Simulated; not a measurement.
**The substitutional impurity Na_Al in AlN (F-43m) at charge −2**

Wanted: the geometry of Na_Al at charge −2 in AlN (F-43m), and the states that it brings. We take a cell of 54 host atoms with 1 Al taken out and 1 Na put in.

Method: plane-wave PAW DFT, r2SCAN; relaxation and single points of a defect supercell at fixed charge in a uniform background.

## (1) Set-up

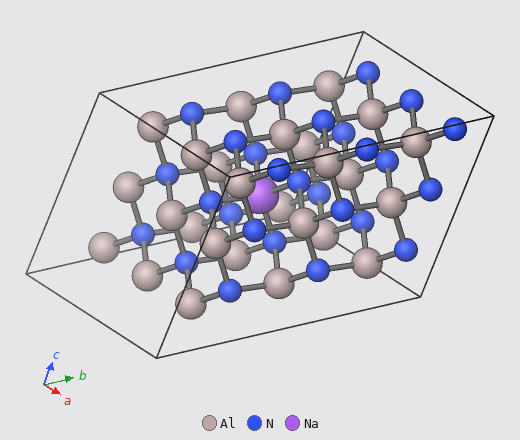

The starting structure, seen slightly off an axis (aluminium light grey, nitrogen blue, sodium purple).

The cell holds 54 atoms: 26 Al, 27 N and 1 Na. Cell: a = 9.269 Å, b = 9.269 Å, c = 9.269 Å, α = 60.0°, β = 60.0°, γ = 60.0°. It derives from AlN (space group F-43m). Nearest the centre at fractional (0.333, 0.667, 0.667): Na35 at 0.00 Å, N34 at 1.89 Å, N30 at 1.89 Å, N18 at 1.89 Å, N36 at 1.89 Å, Al23 at 3.09 Å, Al31 at 3.09 Å, Al5 at 3.09 Å. The cell carries charge −2.

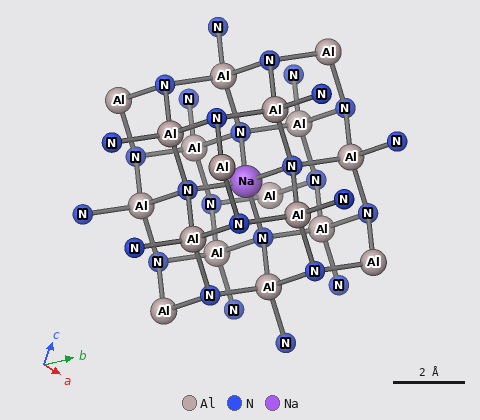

The atoms within 5 Å of the centre.

Structure file:

```xyz
54
Lattice="0.0000 6.5542 6.5542 6.5542 0.0000 6.5542 6.5542 6.5542 0.0000" Properties=species:S:1:pos:R:3 pbc="T T T"
Al    0.0000    0.0000    0.0000
N     1.0924    1.0924    1.0924
Al    2.1847    2.1847    0.0000
N     3.2771    3.2771    1.0924
Al    4.3695    4.3695    0.0000
N     5.4618    5.4618    1.0924
Al    2.1847    0.0000    2.1847
N     3.2771    1.0924    3.2771
Al    4.3695    2.1847    2.1847
N     5.4618    3.2771    3.2771
Al    6.5542    4.3695    2.1847
N     7.6466    5.4618    3.2771
Al    4.3695    0.0000    4.3695
N     5.4618    1.0924    5.4618
Al    6.5542    2.1847    4.3695
N     7.6466    3.2771    5.4618
Al    8.7389    4.3695    4.3695
N     9.8313    5.4618    5.4618
Al    0.0000    2.1847    2.1847
N     1.0924    3.2771    3.2771
Al    2.1847    4.3695    2.1847
N     3.2771    5.4618    3.2771
Al    4.3695    6.5542    2.1847
N     5.4618    7.6466    3.2771
Al    2.1847    2.1847    4.3695
N     3.2771    3.2771    5.4618
Al    4.3695    4.3695    4.3695
N     5.4618    5.4618    5.4618
Al    6.5542    6.5542    4.3695
N     7.6466    7.6466    5.4618
Al    4.3695    2.1847    6.5542
N     5.4618    3.2771    7.6466
Al    6.5542    4.3695    6.5542
N     7.6466    5.4618    7.6466
Na    8.7389    6.5542    6.5542
N     9.8313    7.6466    7.6466
Al    0.0000    4.3695    4.3695
N     1.0924    5.4618    5.4618
Al    2.1847    6.5542    4.3695
N     3.2771    7.6466    5.4618
Al    4.3695    8.7389    4.3695
N     5.4618    9.8313    5.4618
Al    2.1847    4.3695    6.5542
N     3.2771    5.4618    7.6466
Al    4.3695    6.5542    6.5542
N     5.4618    7.6466    7.6466
Al    6.5542    8.7389    6.5542
N     7.6466    9.8313    7.6466
Al    4.3695    4.3695    8.7389
N     5.4618    5.4618    9.8313
Al    6.5542    6.5542    8.7389
N     7.6466    7.6466    9.8313
Al    8.7389    8.7389    8.7389
N     9.8313    9.8313    9.8313
```

The host's dielectric constants go in as inputs: 4.64 for the electrons alone, 8.51 with the ions, computed on the host (DFPT, PBEsol, on the r2SCAN cell), and a cell off the functional's own equilibrium shifts the ionic part.

The cell's shortest repeat is 9.3 Å.

## (2) Relaxation, r2SCAN

Each atom starts 0.05 Å or so off its site in a random direction: a symmetric start keeps its symmetry, and would miss off-centre moves and Jahn–Teller distortions. Forces are taken at one point at (¼, ¼, ¼). The cell holds 2 electrons more than the neutral one, with a uniform background that keeps it neutral on the whole.

qm2.relax/input.yaml reads:

```yaml
crystal:
  lattice:
    - [0.0, 6.55418986, 6.55418986]
    - [6.55418986, 0.0, 6.55418986]
    - [6.55418986, 6.55418986, 0.0]
  atoms:
    - { symbol: Al, position: [0.0, 0.0, 0.0] }
    - { symbol: "N", position: [0.08333333, 0.08333333, 0.08333333] }
    - { symbol: Al, position: [0.0, 0.0, 0.33333333] }
    - { symbol: "N", position: [0.08333333, 0.08333333, 0.41666667] }
    - { symbol: Al, position: [0.0, 0.0, 0.66666667] }
    - { symbol: "N", position: [0.08333333, 0.08333333, 0.75] }
    - { symbol: Al, position: [0.0, 0.33333333, 0.0] }
    - { symbol: "N", position: [0.08333333, 0.41666667, 0.08333333] }
    - { symbol: Al, position: [0.0, 0.33333333, 0.33333333] }
    - { symbol: "N", position: [0.08333333, 0.41666667, 0.41666667] }
    - { symbol: Al, position: [0.0, 0.33333333, 0.66666667] }
    - { symbol: "N", position: [0.08333333, 0.41666667, 0.75] }
    - { symbol: Al, position: [0.0, 0.66666667, 0.0] }
    - { symbol: "N", position: [0.08333333, 0.75, 0.08333333] }
    - { symbol: Al, position: [0.0, 0.66666667, 0.33333333] }
    - { symbol: "N", position: [0.08333333, 0.75, 0.41666667] }
    - { symbol: Al, position: [0.0, 0.66666667, 0.66666667] }
    - { symbol: "N", position: [0.08333333, 0.75, 0.75] }
    - { symbol: Al, position: [0.33333333, 0.0, 0.0] }
    - { symbol: "N", position: [0.41666667, 0.08333333, 0.08333333] }
    - { symbol: Al, position: [0.33333333, 0.0, 0.33333333] }
    - { symbol: "N", position: [0.41666667, 0.08333333, 0.41666667] }
    - { symbol: Al, position: [0.33333333, 0.0, 0.66666667] }
    - { symbol: "N", position: [0.41666667, 0.08333333, 0.75] }
    - { symbol: Al, position: [0.33333333, 0.33333333, 0.0] }
    - { symbol: "N", position: [0.41666667, 0.41666667, 0.08333333] }
    - { symbol: Al, position: [0.33333333, 0.33333333, 0.33333333] }
    - { symbol: "N", position: [0.41666667, 0.41666667, 0.41666667] }
    - { symbol: Al, position: [0.33333333, 0.33333333, 0.66666667] }
    - { symbol: "N", position: [0.41666667, 0.41666667, 0.75] }
    - { symbol: Al, position: [0.33333333, 0.66666667, 0.0] }
    - { symbol: "N", position: [0.41666667, 0.75, 0.08333333] }
    - { symbol: Al, position: [0.33333333, 0.66666667, 0.33333333] }
    - { symbol: "N", position: [0.41666667, 0.75, 0.41666667] }
    - { symbol: Na, position: [0.33333333, 0.66666667, 0.66666667] }
    - { symbol: "N", position: [0.41666667, 0.75, 0.75] }
    - { symbol: Al, position: [0.66666667, 0.0, 0.0] }
    - { symbol: "N", position: [0.75, 0.08333333, 0.08333333] }
    - { symbol: Al, position: [0.66666667, 0.0, 0.33333333] }
    - { symbol: "N", position: [0.75, 0.08333333, 0.41666667] }
    - { symbol: Al, position: [0.66666667, 0.0, 0.66666667] }
    - { symbol: "N", position: [0.75, 0.08333333, 0.75] }
    - { symbol: Al, position: [0.66666667, 0.33333333, 0.0] }
    - { symbol: "N", position: [0.75, 0.41666667, 0.08333333] }
    - { symbol: Al, position: [0.66666667, 0.33333333, 0.33333333] }
    - { symbol: "N", position: [0.75, 0.41666667, 0.41666667] }
    - { symbol: Al, position: [0.66666667, 0.33333333, 0.66666667] }
    - { symbol: "N", position: [0.75, 0.41666667, 0.75] }
    - { symbol: Al, position: [0.66666667, 0.66666667, 0.0] }
    - { symbol: "N", position: [0.75, 0.75, 0.08333333] }
    - { symbol: Al, position: [0.66666667, 0.66666667, 0.33333333] }
    - { symbol: "N", position: [0.75, 0.75, 0.41666667] }
    - { symbol: Al, position: [0.66666667, 0.66666667, 0.66666667] }
    - { symbol: "N", position: [0.75, 0.75, 0.75] }
  host:
    repeats: [3, 3, 3]
    atoms:
      - { symbol: Al, position: [0.0, 0.0, 0.0] }
      - { symbol: "N", position: [0.25, 0.25, 0.25] }
total_charge: -2
basis:
  ecutwfc: 500
  xc_grid: 2
hamiltonian:
  xc: r2scan
  pseudopotentials: { kind: paw, paw: { folder: soft_1 } }
kpoints:
  mp_grid: { grid: [1, 1, 1], shift: [0.25, 0.25, 0.25] }
scf:
  occupations: { method: fixed }
  max_iter: 60
output:
  forces: true
  charged_corrections:
    epsilon: 4.64
    static_epsilon: 8.51
    defect_position: [0.333333, 0.666667, 0.666667]
relax:
  f_tol: 0.02
  max_steps: 80
  random_displacement: { amplitude: 0.05, seed: 435 }
checkpoint:
  write: "../qm2.relax.run"
  compress: false
  write_wavefunctions: true
  write_every: 100000
```

On the command line:

```
$ dft run input.yaml --threads 4 --pin off --max-ram 7536MiB --backend cpu --events-out ev --progress --plain --runs-dir out
```

Numbers of over 12 decimals in the logs are rounded to 6 here.

What it wrote:

```text
[... repeated set-up lines and file paths are left out, and long positions are rounded to six places ...]
Engine: dft, aarch64-unknown-linux-gnu
Pseudopotentials: kind: paw
Pseudopotential: Al, paw, valence charge 3, recommended cutoff 500 eV (meta_gga), soft_1/Al.paw
Pseudopotential: N, paw, valence charge 5, recommended cutoff 500 eV (meta_gga), soft_1/N.paw
Pseudopotential: Na, paw, valence charge 9, recommended cutoff 500 eV (meta_gga), soft_1/Na.paw
Functional definition: r2SCAN
  parameter k0 = 0.174
  parameter k1 = 0.065
  parameter a1 = 4.9479
  exchange = r2scan_x(k0 = k0, k1 = k1, a1 = a1)
  correlation = r2scan_c
Crystal: 54 atoms, lattice volume = 563.102 Å³
Basis set: ecut = 500 eV, 14331 PW (Γ), exchange–correlation on 144×144×144 points (8 copies of the dense FFT grid, shifted against one another)
Bands: 166, of which v1, the nominal top of the filled ones, is band 112 counted from 1 (111 counted from 0)
Symmetry: 1 space group operations
k-points: 1
Non-local potential: Al, projectors of the file, l = 0: 2, l = 1: 2, l = 2: 1
Non-local potential: N, projectors of the file, l = 0: 2, l = 1: 2, l = 2: 1
Non-local potential: Na, projectors of the file, l = 0: 3, l = 1: 2, l = 2: 1
PAW form: soft (Blöchl's): semilocal exchange-correlation on the pseudo side does not see the compensation charge
PAW frozen core: Al, regenerated for the run's functional (the file was generated under x = pbe(κ = 0.804, μ = 0.219515), c = pbe(β = 0.066725))
PAW frozen core: N, regenerated for the run's functional (the file was generated under x = pbe(κ = 0.804, μ = 0.219515), c = pbe(β = 0.066725))
PAW frozen core: Na, regenerated for the run's functional (the file was generated under x = pbe(κ = 0.804, μ = 0.219515), c = pbe(β = 0.066725))
PAW one-centre angular grid: Al, 302 points (default); XC on 160 Gauss nodes
PAW one-centre angular grid: N, 302 points (default); XC on 160 Gauss nodes
PAW one-centre angular grid: Na, 302 points (default); XC on 317 of its mesh's 2451 points in the sphere
Initial density: superposition of atomic densities (chi_scale 0.1, normalization cell, long waves kept (reshape's long-wave potential 0.16 eV rms))
Initial wavefunctions: pseudopotential atomic-orbital guess
Functional: x = r2scan, c = r2scan; τ floored in thin density (d = 2e-4 eV/Å³)
SCF iter   1: F=—  HF=-26013.927390 eV  |F-HF|=—  |Δ(HF+E_count)|=         —  Δρ=1.29e-1  dr2=1.24e2  dr2_τ=1.42e1  ethr=3.10e-3  ⟨swp⟩=5.0  Hψ=534  notcnv=0  defer=50
preconditioner: auto → Resta (q_TF=auto, 2.340 Å⁻¹)  ε∞=3.3  [insulator: Δε(μ)=5.774 eV  Ē_g=15.192 eV  n_scr=112 (ndim 8)  ℏωp=23.0 eV  f_vac=0.000  ε∞_Penn≈3.3]
SCF iter   2: F=—  HF=-25984.804332 eV  |F-HF|=—  |Δ(HF+E_count)|=    2.91e1  Δρ=4.78e-2  dr2=1.01e1  dr2_τ=2.54e0  ethr=3.10e-3  ⟨swp⟩=3.0  Hψ=297  notcnv=0  defer=50
SCF iter   3: F=—  HF=-25986.655627 eV  |F-HF|=—  |Δ(HF+E_count)|=    1.85e0  Δρ=2.36e-2  dr2=2.25e0  dr2_τ=1.19e-1  ethr=3.10e-3  ⟨swp⟩=3.0  Hψ=289  notcnv=0  defer=50
SCF iter   4: F=—  HF=-25986.841321 eV  |F-HF|=—  |Δ(HF+E_count)|=   1.86e-1  Δρ=3.18e-3  dr2=5.30e-2  dr2_τ=8.38e-3  ethr=1.00e-3  ⟨swp⟩=3.0  Hψ=229  notcnv=0  defer=50
SCF iter   5: F=—  HF=-25986.840857 eV  |F-HF|=—  |Δ(HF+E_count)|=   4.64e-4  Δρ=1.42e-3  dr2=1.13e-2  dr2_τ=1.90e-3  ethr=2.37e-5  ⟨swp⟩=2.0  Hψ=287  notcnv=0  defer=52
SCF iter   6: F=—  HF=-25986.839664 eV  |F-HF|=—  |Δ(HF+E_count)|=   1.19e-3  Δρ=3.30e-4  dr2=5.25e-4  dr2_τ=3.34e-5  ethr=5.05e-6  ⟨swp⟩=2.0  Hψ=203  notcnv=0  defer=52
SCF iter   7: F=—  HF=-25986.839650 eV  |F-HF|=—  |Δ(HF+E_count)|=   1.45e-5  Δρ=7.68e-5  dr2=3.11e-5  dr2_τ=2.36e-6  ethr=2.34e-7  ⟨swp⟩=2.0  Hψ=230  notcnv=0  defer=52
SCF iter   8: F=-25986.839656 eV  HF=-25986.839658 eV  |F-HF|=2.43e-6  |Δ(HF+E_count)|=   8.83e-6  Δρ=2.81e-5  dr2=4.21e-6  dr2_τ=6.95e-7  ethr=4.46e-9  ⟨swp⟩=4.0  Hψ=478  notcnv=0
SCF 1 converged in 8 iterations: F = -25986.839656 eV  dr2 = 4.21e-6
  greatest PAW one-centre occupation: 1.002 electrons in one spin orbital (limit 2), on the Na atom at site 34 (counted from 0), in its partial waves of l = 0
relax step   1: F+E_penalty+E_count = -25986.83965594 eV  Δ(F+E_penalty+E_count) = +0.000e0 eV  max|allowed force component| = 4.055e0 eV/Å  Δτ_max = 0.0000 Å  (8 SCF iters, dr2 threshold 1.00e-5 eV, accepted)
[... the SCF cycles and remarks between the steps are left out from here to the last step ...]
relax step   2: F+E_penalty+E_count = -25989.63366876 eV  Δ(F+E_penalty+E_count) = -2.794e0 eV  max|allowed force component| = 2.215e0 eV/Å  Δτ_max = 0.1170 Å  (6 SCF iters, dr2 threshold 1.00e-4 eV, accepted)
relax step   3: F+E_penalty+E_count = -25990.73459189 eV  Δ(F+E_penalty+E_count) = -1.101e0 eV  max|allowed force component| = 2.798e-1 eV/Å  Δτ_max = 0.1288 Å  (6 SCF iters, dr2 threshold 1.00e-4 eV, accepted)
relax step   4: F+E_penalty+E_count = -25990.75424918 eV  Δ(F+E_penalty+E_count) = -1.966e-2 eV  max|allowed force component| = 4.316e-2 eV/Å  Δτ_max = 0.0308 Å  (5 SCF iters, dr2 threshold 4.89e-6 eV, accepted)
relax step   5: F+E_penalty+E_count = -25990.75441988 eV  Δ(F+E_penalty+E_count) = -1.707e-4 eV  max|allowed force component| = 2.780e-2 eV/Å  Δτ_max = 0.0030 Å  (5 SCF iters, accepted)
SCF iter   1: F=—  HF=-25990.755076 eV  |F-HF|=—  |Δ(HF+E_count)|=         —  Δρ=1.37e-4  dr2=1.23e-4  dr2_τ=4.43e-4  ethr=5.62e-7  ⟨swp⟩=4.0  Hψ=327  notcnv=0  defer=51
SCF iter   2: F=—  HF=-25990.755054 eV  |F-HF|=—  |Δ(HF+E_count)|=   2.17e-5  Δρ=7.60e-5  dr2=3.72e-5  dr2_τ=5.65e-7  ethr=5.49e-8  ⟨swp⟩=3.0  Hψ=288  notcnv=0  defer=50
SCF iter   3: F=—  HF=-25990.754803 eV  |F-HF|=—  |Δ(HF+E_count)|=   2.51e-4  Δρ=1.77e-5  dr2=1.31e-6  dr2_τ=2.81e-7  ethr=1.66e-8  ⟨swp⟩=2.0  Hψ=227  notcnv=0  defer=50
SCF iter   4: F=—  HF=-25990.754803 eV  |F-HF|=—  |Δ(HF+E_count)|=   2.25e-8  Δρ=6.78e-6  dr2=1.64e-7  dr2_τ=1.55e-8  ethr=5.86e-10  ⟨swp⟩=2.0  Hψ=217  notcnv=0  defer=50
SCF iter   5: F=-25990.754803 eV  HF=-25990.754803 eV  |F-HF|=6.80e-9  |Δ(HF+E_count)|=   7.59e-8  Δρ=1.73e-6  dr2=1.89e-8  dr2_τ=1.84e-9  ethr=4.46e-11  ⟨swp⟩=4.0  Hψ=404  notcnv=0
SCF 6 converged in 5 iterations: F = -25990.754803 eV  dr2 = 1.89e-8
relax step   6: F+E_penalty+E_count = -25990.75480268 eV  Δ(F+E_penalty+E_count) = -3.828e-4 eV  max|allowed force component| = 6.233e-3 eV/Å  Δτ_max = 0.0015 Å  (5 SCF iters, accepted)
NSCF: frozen V_eff on 1 k-points
the band table was solved once a step of the walk had ended and its energy, with any forces and stress, was formed, with the checks that follow a solve (949 applications of the Hamiltonian). They found nothing against the state; [...]
iter 1 solved again at ethr=8.43e-12 eV; its pass at ethr=3.10e-3 eV (dr2=1.89e-8 eV) is discarded
SCF iter   1: F=—  HF=-25990.754803 eV  |F-HF|=—  |Δ(HF+E_count)|=         —  Δρ=1.73e-6  dr2=1.89e-8  dr2_τ=1.84e-9  ethr=8.43e-12  ⟨swp⟩=1.0  Hψ=461  notcnv=0
SCF iter   2: F=-25990.754803 eV  HF=-25990.754803 eV  |F-HF|=2.55e-10  |Δ(HF+E_count)|=   2.20e-9  Δρ=9.22e-7  dr2=5.15e-9  dr2_τ=2.26e-10  ethr=8.43e-12  ⟨swp⟩=3.0  Hψ=392  notcnv=0
SCF 7 converged in 2 iterations: F = -25990.754803 eV  dr2 = 5.15e-9
NSCF: frozen V_eff on 1 k-points
the band table was solved once a step of the walk had ended and its energy, with any forces and stress, was formed, with the checks that follow a solve (641 applications of the Hamiltonian). They found nothing against the state; [...]
SCF converged after 2 iterations
Free energy (F): -25990.754803 eV
Harris-Foulkes:  -25990.754803 eV  (|F-HF|=2.55e-10)
Internal energy: -25990.754803 eV  (E = F + TS)
E sigma→0 (E₀):  -25990.754803 eV
Fermi energy:    7.868348 eV
--- Per-component energies (eV) ---
  E_band       = 148.202668
  E_kinetic    = 4396.338971
  E_local      = -7204.103562  (includes V_loc(G=0)·N_el)
  E_nonlocal   = 1455.529774
  E_hartree    = 2668.736978
  E_xc         = -2621.023243
  E_vxc        = -3232.706940  (∫ρ·V_xc dr)
  E_paw        = -16162.664504  (= ΣΔE_a)
  E_vpaw       = -778.362138  (= ΣTr[D̂ρ^β])
  E_aug_tail   = -0.000257  (compensation charges beyond the density's cutoff)
  E_vtau       = 174.032789  (kinetic-family band-sum trace: ∫τ·v_τ [+ j·A + Jᵃ·Aᵃ] dr)
  E_ewald      = -8521.181631
  E_core_change = -2.387327  (= ΣΔE_core)
  E_smearing   = -0.000000  (= −TS)
  E_closure    = 0.000000  (closes the sum)
  E_deformation_potential = -34.324768  (in the stress; not in F)
  Σ components = -25990.754803   (vs F -25990.754803, Δ=0.00e0)
--- Forces (eV/Å), atoms counted from 1 ---
  atom   1  Al     0.00281992    -0.00081821     0.00058326
  atom   2  N     -0.00357241    -0.00235711     0.00106761
  [... 2 atoms left out ...]
  atom   5  Al     0.00083122    -0.00023363    -0.00160821
  [... 7 atoms left out ...]
  atom  13  Al     0.00222384    -0.00138023     0.00190929
  [... 4 atoms left out ...]
  atom  18  N     -0.00409227     0.00184072     0.00017250
  [... 4 atoms left out ...]
  atom  23  Al     0.00101983    -0.00069722    -0.00069184
  [... 6 atoms left out ...]
  atom  30  N      0.00034366    -0.00080927    -0.00145811
  atom  31  Al     0.00312430    -0.00391339     0.00061257
  [... 2 atoms left out ...]
  atom  34  N     -0.00250170     0.00235882    -0.00253974
  atom  35  Na     0.00179044     0.00025300     0.00242880
  atom  36  N     -0.00106136     0.00377269    -0.00049143
  [... 16 atoms left out ...]
  atom  53  Al     0.00086730    -0.00046247     0.00188355
  [... 1 atom left out ...]
  max |Σ_I F_I| component: 1.48e-2 eV/Å
--- Charged-cell corrections in eV (Makov–Payne, q = -2.000 e, ε = 8.510) ---
  F (periodic)     = -25990.754803  (uncorrected; the corrections below are reported, never added to it)
  E_corr1          = +1.183667  (monopole, q²α_M/2εL)
  F Makov-Payne    = -25989.571136  (F + E_corr1; no measured alignment; for a localised charge, not one spread in a band: unchecked)
  no potential alignment in this run, which stands beside a crystal: run the host's input off dft write-host-input, and read the two finished runs by dft place-levels (neither reads a slab, a wire or a sheet, whose cell leaves a vacuum)
--- Band table (eV) ---
  k-point 0: bands = ["-43.1325", "-13.6645", "-13.6614", "-13.6613", [... 158 left out ...] "18.0439", "18.4657", "18.7155", "18.7159"]
--- Relaxed structure (6 steps of the walk, 6 accepted, 0 SCFs on fresh bases) ---
  F+E_penalty+E_count = -25990.75480268 eV   max|allowed force component| = 6.233e-3 eV/Å
  atoms:
    - { symbol: Al, position: [-0.000322, -0.001480, -0.000621] }
    - { symbol: N, position: [0.082300, 0.083045, 0.083932] }
    [... 2 atoms left out ...]
    - { symbol: Al, position: [-0.002622, -0.003339, 0.669178] }
    [... 7 atoms left out ...]
    - { symbol: Al, position: [-0.002622, 0.668314, -0.002500] }
    [... 4 atoms left out ...]
    - { symbol: N, position: [0.051075, 0.760098, 0.760928] }
    [... 4 atoms left out ...]
    - { symbol: Al, position: [0.334305, -0.003307, 0.669083] }
    [... 6 atoms left out ...]
    - { symbol: N, position: [0.426142, 0.385061, 0.760923] }
    - { symbol: Al, position: [0.334323, 0.668216, -0.002475] }
    [... 2 atoms left out ...]
    - { symbol: N, position: [0.426137, 0.760135, 0.385806] }
    - { symbol: Na, position: [0.332188, 0.666130, 0.666881] }
    - { symbol: N, position: [0.426325, 0.760303, 0.761113] }
    [... 16 atoms left out ...]
    - { symbol: Al, position: [0.662734, 0.668233, 0.669095] }
    [... 1 atom left out ...]
```

Elapsed: 85 s, on 4 threads of Arm Neoverse N1, shared host; peak memory 1.2 GiB.

(Continued in part 2 of 2.)

[Logs are printed without paths, hosts, clocks, repeated set-up lines and the standing remarks that a program may print on its own settings, such as how far it seeks lower states.]

[Hosts, paths, dates, database ids (printed as entryN), source tags and the programs' standing remarks are cut or masked in the printed files.]

[A defect's name tells the site on which it was built; relaxed atoms can leave that site.]

[For some hosts the program warned that the k-mesh of the response run may be too coarse for force constants and the static dielectric constant; such warnings are not shown here.]
